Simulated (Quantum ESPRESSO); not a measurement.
Run report: Zn, workfunction calculation

The run: workfunction calculation of Zn (slab, 5 atoms in the cell). Method and program: Kohn-Sham DFT of a periodic cell, PBE, unnamed-code NC SR PBE, no spin polarisation (Quantum ESPRESSO 7.5).

The structure derives from an entry of the Crystallography Open Database.

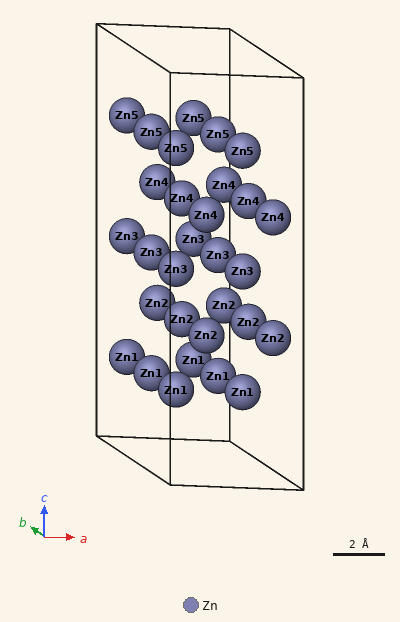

*The structure as given in the input (spheres-only view of the 2 × 3 repeat of the cell, with the vacuum cut short, seen slightly off an axis; atoms are numbered from 1 in the order of the input). An atom can appear more than once, as a periodic image.*

**Input**
```
&CONTROL
  calculation = 'scf'
  prefix = 'pwscf'
  outdir = './tmp'
  pseudo_dir = './pseudo'
  tprnfor = .true.
  disk_io = 'low'
/
&SYSTEM
  ibrav = 0
  celldm(1) = 8
  nat = 5
  ntyp = 1
  ecutwfc = 84
  nbnd = 64
  occupations = 'smearing'
  smearing = 'fd'
  degauss = 0.00367493
/
&ELECTRONS
  conv_thr = 5d-09
  electron_maxstep = 150
  mixing_beta = 0.3
  mixing_mode = 'local-TF'
/
ATOMIC_SPECIES
Zn    65.3800 Zn.upf
CELL_PARAMETERS alat
  0.6294673122426   0.0000000000000   0.0000000000000
 -0.3147336561267   0.5451346832571   0.0000000000000
  0.0000000000000   0.0000000000000   5.8802135388449
ATOMIC_POSITIONS crystal
Zn     0.3333333333    0.6666666666    0.3012846779
Zn     0.6666666667    0.3333333334    0.4006423389
Zn     0.3333333333    0.6666666666    0.5000000000
Zn     0.6666666667    0.3333333334    0.5993576611
Zn     0.3333333333    0.6666666666    0.6987153221
K_POINTS automatic
4 4 1 0 0 0
```

**File pp_density.in**
```
&INPUTPP
  prefix = 'pwscf'
  outdir = './tmp'
  filplot = 'density.dat'
  plot_num = 0
/
&PLOT
  nfile = 1
  filepp(1) = 'density.dat'
  iflag = 3
  output_format = 6
  fileout = 'density.cube'
/
```

**File pp_potential.in**
```
&INPUTPP
  prefix = 'pwscf'
  outdir = './tmp'
  filplot = 'potential.dat'
  plot_num = 11
/
&PLOT
  nfile = 1
  filepp(1) = 'potential.dat'
  iflag = 3
  output_format = 6
  fileout = 'potential.cube'
/
```

**File pp_elf.in**
```
&INPUTPP
  prefix = 'pwscf'
  outdir = './tmp'
  filplot = 'elf.dat'
  plot_num = 8
/
&PLOT
  nfile = 1
  filepp(1) = 'elf.dat'
  iflag = 3
  output_format = 6
  fileout = 'elf.cube'
/
```

Machine: 2 threads of Intel Xeon @ 2.50GHz (Skylake/Cascade Lake), 16 GiB of memory available, shared host.

Launched with:
```bash
OMP_NUM_THREADS=1 mpirun -n 2 pw.x -in pw.in > pw.out
OMP_NUM_THREADS=1 mpirun -n 1 pp.x -in pp_density.in > pp_density.out
OMP_NUM_THREADS=1 mpirun -n 1 pp.x -in pp_potential.in > pp_potential.out
OMP_NUM_THREADS=1 mpirun -n 1 pp.x -in pp_elf.in > pp_elf.out
```

**Log**
```
This program is part of the open-source Quantum ESPRESSO suite
     for quantum simulation of materials; please cite
         "P. Giannozzi et al., J. Phys.:Condens. Matter 21 395502 (2009);
         "P. Giannozzi et al., J. Phys.:Condens. Matter 29 465901 (2017);
         "P. Giannozzi et al., J. Chem. Phys. 152 154105 (2020);
          URL
     in publications or presentations arising from this work. More details at

     Message from routine setup:
     using ibrav=0 with symmetry is DISCOURAGED, use correct ibrav instead

     Subspace diagonalization in iterative solution of the eigenvalue problem:
     a serial algorithm will be used

     --------------------
     sticks:   dense  smooth     PW     G-vecs:    dense   smooth      PW
     Min         291     291     81                53735    53735    8363
     Max         292     292     82                53778    53778    8388
     Sum         583     583    163               107513   107513   16751

     Using Slab Decomposition

     bravais-lattice index     =            0
     lattice parameter (alat)  =       8.0000  a.u.
     unit-cell volume          =    1033.0945 (a.u.)^3
     number of atoms/cell      =            5
     number of atomic types    =            1
     number of electrons       =       100.00
     number of Kohn-Sham states=           64
     kinetic-energy cutoff     =      84.0000  Ry
     charge density cutoff     =     336.0000  Ry
     scf convergence threshold =      5.0E-09
     mixing beta               =       0.3000
     number of iterations used =            8  local-TF  mixing
     Exchange-correlation= PBE
                           (   1   4   3   4   0   0   0)

     celldm(1)=   8.000000  celldm(2)=   0.000000  celldm(3)=   0.000000
     celldm(4)=   0.000000  celldm(5)=   0.000000  celldm(6)=   0.000000

     crystal axes: (cart. coord. in units of alat)
               a(1) = (   0.629467   0.000000   0.000000 )
               a(2) = (  -0.314734   0.545135   0.000000 )
               a(3) = (   0.000000   0.000000   5.880214 )

     reciprocal axes: (cart. coord. in units 2 pi/alat)
               b(1) = (  1.588645  0.917205 -0.000000 )
               b(2) = (  0.000000  1.834409  0.000000 )
               b(3) = (  0.000000 -0.000000  0.170062 )

     PseudoPot. # 1 for Zn read from file:
     Zn.upf
     Pseudo is Norm-conserving + core correction, Zval = 20.0
    unnamed make-channels, of a published file: Generated using ONCVPSP code by D. R.
     Using radial grid of 1326 points,  7 beta functions with:
                l(1) =   0
                l(2) =   0
                l(3) =   1
                l(4) =   1
                l(5) =   2
                l(6) =   2
                l(7) =   3

     atomic species   valence    mass     pseudopotential
     Zn               20.00    65.38000     Zn( 1.00)

     12 Sym. Ops. (no inversion) found

   Cartesian axes

     site n.     atom                  positions (alat units)
         1        Zn     tau(   1) = (  -0.0000000   0.3634231   1.7716182  )
         2        Zn     tau(   2) = (   0.3147337   0.1817116   2.3558625  )
         3        Zn     tau(   3) = (  -0.0000000   0.3634231   2.9401068  )
         4        Zn     tau(   4) = (   0.3147337   0.1817116   3.5243510  )
         5        Zn     tau(   5) = (  -0.0000000   0.3634231   4.1085953  )

     number of k points=     4  Fermi-Dirac smearing, width (Ry)=  0.0037
                       cart. coord. in units 2pi/alat
        k(    1) = (   0.0000000   0.0000000   0.0000000), wk =   0.1250000
        k(    2) = (   0.0000000   0.4586023   0.0000000), wk =   0.7500000
        k(    3) = (   0.0000000  -0.9172045   0.0000000), wk =   0.3750000
        k(    4) = (   0.3971612   0.6879034   0.0000000), wk =   0.7500000

     Dense  grid:   107513 G-vectors     FFT dimensions: (  30,  30, 288)

     Initial potential from superposition of free atoms

     starting charge      99.9993, renormalised to     100.0000

     negative rho (up, down):  9.720E-06 0.000E+00
     Starting wfcs are   50 randomized atomic wfcs +   14 random wfcs

     Self-consistent Calculation

     iteration #  1     ecut=    84.00 Ry     beta= 0.30
     Davidson diagonalization with overlap
     ethr =  1.00E-02,  avg # of iterations =  6.0

     Threshold (ethr) on eigenvalues was too large:
     Diagonalizing with lowered threshold

     Davidson diagonalization with overlap
     ethr =  1.21E-04,  avg # of iterations =  5.2

     negative rho (up, down):  7.577E-08 0.000E+00

     total energy              =   -2090.14985656 Ry
     estimated scf accuracy    <       0.12564113 Ry

     iteration #  2     ecut=    84.00 Ry     beta= 0.30
     Davidson diagonalization with overlap
     ethr =  1.26E-04,  avg # of iterations =  1.0

     total energy              =   -2090.12049207 Ry
     estimated scf accuracy    <       0.06784624 Ry

     iteration #  3     ecut=    84.00 Ry     beta= 0.30
     Davidson diagonalization with overlap
     ethr =  6.78E-05,  avg # of iterations =  2.8

     total energy              =   -2090.13324747 Ry
     estimated scf accuracy    <       0.00256773 Ry

     iteration #  4     ecut=    84.00 Ry     beta= 0.30
     Davidson diagonalization with overlap
     ethr =  2.57E-06,  avg # of iterations =  6.8

     total energy              =   -2090.13303773 Ry
     estimated scf accuracy    <       0.00095495 Ry

     iteration #  5     ecut=    84.00 Ry     beta= 0.30
     Davidson diagonalization with overlap
     ethr =  9.55E-07,  avg # of iterations =  2.0

     total energy              =   -2090.13307356 Ry
     estimated scf accuracy    <       0.00022176 Ry

     iteration #  6     ecut=    84.00 Ry     beta= 0.30
     Davidson diagonalization with overlap
     ethr =  2.22E-07,  avg # of iterations =  2.0

     total energy              =   -2090.13313648 Ry
     estimated scf accuracy    <       0.00006217 Ry

     iteration #  7     ecut=    84.00 Ry     beta= 0.30
     Davidson diagonalization with overlap
     ethr =  6.22E-08,  avg # of iterations =  1.0

     total energy              =   -2090.13313415 Ry
     estimated scf accuracy    <       0.00001323 Ry

     iteration #  8     ecut=    84.00 Ry     beta= 0.30
     Davidson diagonalization with overlap
     ethr =  1.32E-08,  avg # of iterations =  2.0

     total energy              =   -2090.13313982 Ry
     estimated scf accuracy    <       0.00000205 Ry

     iteration #  9     ecut=    84.00 Ry     beta= 0.30
     Davidson diagonalization with overlap
     ethr =  2.05E-09,  avg # of iterations =  2.2

     total energy              =   -2090.13313831 Ry
     estimated scf accuracy    <       0.00000631 Ry

     iteration # 10     ecut=    84.00 Ry     beta= 0.30
     Davidson diagonalization with overlap
     ethr =  2.05E-09,  avg # of iterations =  2.2

     negative rho (up, down):  6.688E-06 0.000E+00

     total energy              =   -2090.13313915 Ry
     estimated scf accuracy    <       0.00000064 Ry

     iteration # 11     ecut=    84.00 Ry     beta= 0.30
     Davidson diagonalization with overlap
     ethr =  6.44E-10,  avg # of iterations =  3.5

     negative rho (up, down):  1.254E-06 0.000E+00

     total energy              =   -2090.13313926 Ry
     estimated scf accuracy    <       0.00000023 Ry

     iteration # 12     ecut=    84.00 Ry     beta= 0.30
     Davidson diagonalization with overlap
     ethr =  2.31E-10,  avg # of iterations =  2.0

     negative rho (up, down):  5.871E-07 0.000E+00

     total energy              =   -2090.13313934 Ry
     estimated scf accuracy    <       0.00000009 Ry

     iteration # 13     ecut=    84.00 Ry     beta= 0.30
     Davidson diagonalization with overlap
     ethr =  9.13E-11,  avg # of iterations =  1.0

     total energy              =   -2090.13313933 Ry
     estimated scf accuracy    <       0.00000001 Ry

     iteration # 14     ecut=    84.00 Ry     beta= 0.30
     Davidson diagonalization with overlap
     ethr =  1.19E-11,  avg # of iterations =  2.0

     End of self-consistent calculation

          k = 0.0000 0.0000 0.0000 ( 13571 PWs)   bands (ev):

  -121.3541-121.1760-121.1760-120.8715-120.8715 -75.4983 -75.4983 -75.4671
   -75.3170 -75.3170 -75.3170 -75.3170 -75.3013 -75.3012 -75.0188 -75.0188
   -74.9987 -74.9987 -74.9987 -74.9987  -4.8681  -4.1822  -3.5341  -3.0993
    -3.0780  -2.4938  -2.4341  -2.4341  -2.2617  -2.2614  -2.2614  -2.2470
    -2.2470  -1.9420  -1.9420  -1.9204  -1.9204  -1.9082  -1.9082  -1.8902
    -1.7384  -1.7384  -1.7166  -1.7166  -1.4344  -1.4344  -1.4344  -1.4344
    -0.8138   0.9998   2.7723   5.3147   7.6676   8.9259   9.7819  10.0393
    11.9594  12.0758  14.7013  14.9805  17.6955  18.7109  21.8698  22.8966

          k = 0.0000 0.4586 0.0000 ( 13447 PWs)   bands (ev):

  -121.3528-121.1747-121.1747-120.8701-120.8701 -75.5125 -75.5020 -75.4655
   -75.3311 -75.3311 -75.3207 -75.3207 -75.2998 -75.2998 -75.0174 -75.0174
   -75.0128 -75.0128 -75.0023 -75.0023  -3.3104  -2.9383  -2.8792  -2.5790
    -2.5584  -2.4840  -2.4442  -2.3515  -2.2761  -2.2156  -2.1619  -2.1141
    -2.0767  -2.0554  -1.9298  -1.8873  -1.8853  -1.8307  -1.8277  -1.8058
    -1.7642  -1.7287  -1.5431  -1.5426  -1.4812  -1.4799  -1.4419  -0.5990
     0.7552   2.4102   4.9866   7.1371   9.3557  10.6645  11.5386  11.7476
    12.2798  12.9943  13.5757  13.8663  14.1984  15.3949  16.4292  16.6369

          k = 0.0000-0.9172 0.0000 ( 13396 PWs)   bands (ev):

  -121.3515-121.1734-121.1734-120.8688-120.8688 -75.5266 -75.5057 -75.4640
   -75.3453 -75.3452 -75.3244 -75.3244 -75.2983 -75.2983 -75.0268 -75.0268
   -75.0159 -75.0159 -75.0060 -75.0060  -3.1421  -2.9988  -2.9692  -2.8045
    -2.6920  -2.5739  -2.5729  -2.5174  -2.2374  -2.1581  -2.1367  -2.0240
    -1.9122  -1.8183  -1.7277  -1.7016  -1.6738  -1.5360  -1.5302  -1.5063
    -1.4899  -1.4898  -1.4869  -1.1592  -1.1591   2.6748   3.2501   3.2519
     3.9042   4.0282   5.7236   6.2524   6.6025   7.3448   8.1849   9.8088
    11.5887  12.0455  13.1263  14.0487  15.0449  15.5982  15.6602  16.1307

          k = 0.3972 0.6879 0.0000 ( 13411 PWs)   bands (ev):

  -121.3515-121.1734-121.1734-120.8688-120.8688 -75.5214 -75.5109 -75.4640
   -75.3400 -75.3400 -75.3296 -75.3296 -75.2983 -75.2983 -75.0216 -75.0216
   -75.0159 -75.0159 -75.0112 -75.0112  -2.7121  -2.7098  -2.6084  -2.5012
    -2.4931  -2.4825  -2.3325  -2.2806  -2.2723  -2.1957  -2.1637  -2.1286
    -2.0943  -2.0498  -1.9903  -1.9088  -1.8550  -1.8025  -1.7974  -1.6893
    -1.6839  -1.6106  -1.6028  -1.4005  -1.3963   1.3479   2.0356   2.9969
     4.3164   5.7704   8.5486   8.7244   8.7884   9.2679   9.5179  10.1530
    10.3414  10.8807  11.4828  11.7583  13.0880  13.2176  13.2919  14.2080

     the Fermi energy is     5.0667 ev

!    total energy              =   -2090.13313934 Ry
     estimated scf accuracy    <          1.1E-09 Ry
     smearing contrib. (-TS)   =      -0.00126611 Ry
     internal energy E=F+TS    =   -2090.13187323 Ry

     The total energy is F=E-TS. E is the sum of the following terms:
     one-electron contribution =  -13071.91214231 Ry
     hartree contribution      =    6531.73089486 Ry
     xc contribution           =    -224.44709711 Ry
     ewald contribution        =    4674.49647134 Ry

     convergence has been achieved in  14 iterations

     Forces acting on atoms (cartesian axes, Ry/au):

     atom    1 type  1   force =     0.00000000   -0.00000000    0.01096778
     atom    2 type  1   force =     0.00000000    0.00000000    0.00309559
     atom    3 type  1   force =     0.00000000   -0.00000000    0.00000000
     atom    4 type  1   force =     0.00000000   -0.00000000   -0.00309559
     atom    5 type  1   force =     0.00000000   -0.00000000   -0.01096778

     Total force =     0.016117     Total SCF correction =     0.000022

=------------------------------------------------------------------------------=
   JOB DONE.
=------------------------------------------------------------------------------=
```

**File pp_elf.out**
```
This program is part of the open-source Quantum ESPRESSO suite
     for quantum simulation of materials; please cite
         "P. Giannozzi et al., J. Phys.:Condens. Matter 21 395502 (2009);
         "P. Giannozzi et al., J. Phys.:Condens. Matter 29 465901 (2017);
         "P. Giannozzi et al., J. Chem. Phys. 152 154105 (2020);
          URL
     in publications or presentations arising from this work. More details at

     ./tmp/pwscf.save/

     IMPORTANT: XC functional enforced from input :
     Exchange-correlation= PBE
                           (   1   4   3   4   0   0   0)
     Any further DFT definition will be discarded
     Please, verify this is what you really want

     G-vector sticks info
     --------------------
     sticks:   dense  smooth     PW     G-vecs:    dense   smooth      PW
     Sum         583     583    163               107513   107513   16751

     Using Slab Decomposition

     Calling punch_plot, plot_num =   8
     Message from routine do_elf_kin:
     elf/kin + US not fully implemented
     Writing data to file  elf.dat
     Reading data from file  elf.dat

     Writing data to be plotted to file elf.cube
     Plot Type: 3D                     Output format: Gaussian cube

=------------------------------------------------------------------------------=
   JOB DONE.
=------------------------------------------------------------------------------=
```

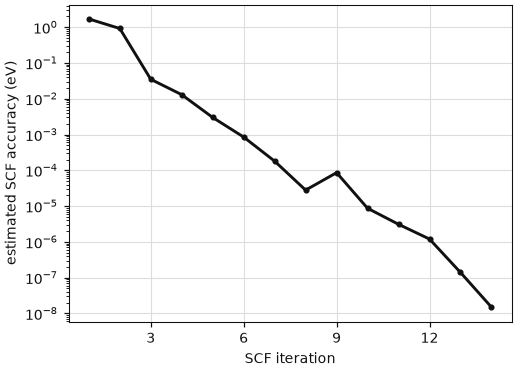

*Convergence of the self-consistent field: estimated SCF accuracy against the iteration.*

The field takes 14 iterations in all.

**Results in brief**

- outcome: converged
- electrons treated: 100
- free energy: −28437.7101 eV
- work function, top face: 4.37 eV
- work function, bottom face: 4.37 eV
- Fermi energy: 5.067 eV
- gap on the k-point mesh: none (metallic)
- work function (upper face): 4.37 eV
- largest force (length of the vector): 0.282 eV/Å
- wall time: 67 s (CPU time 2.1 min)
- peak memory: 0.3 GiB

The settings depart from the standard set-up of this series, which can bear on the numbers. Notes on the run: negative rho. Points of doubt noted for this run: coarse mesh.
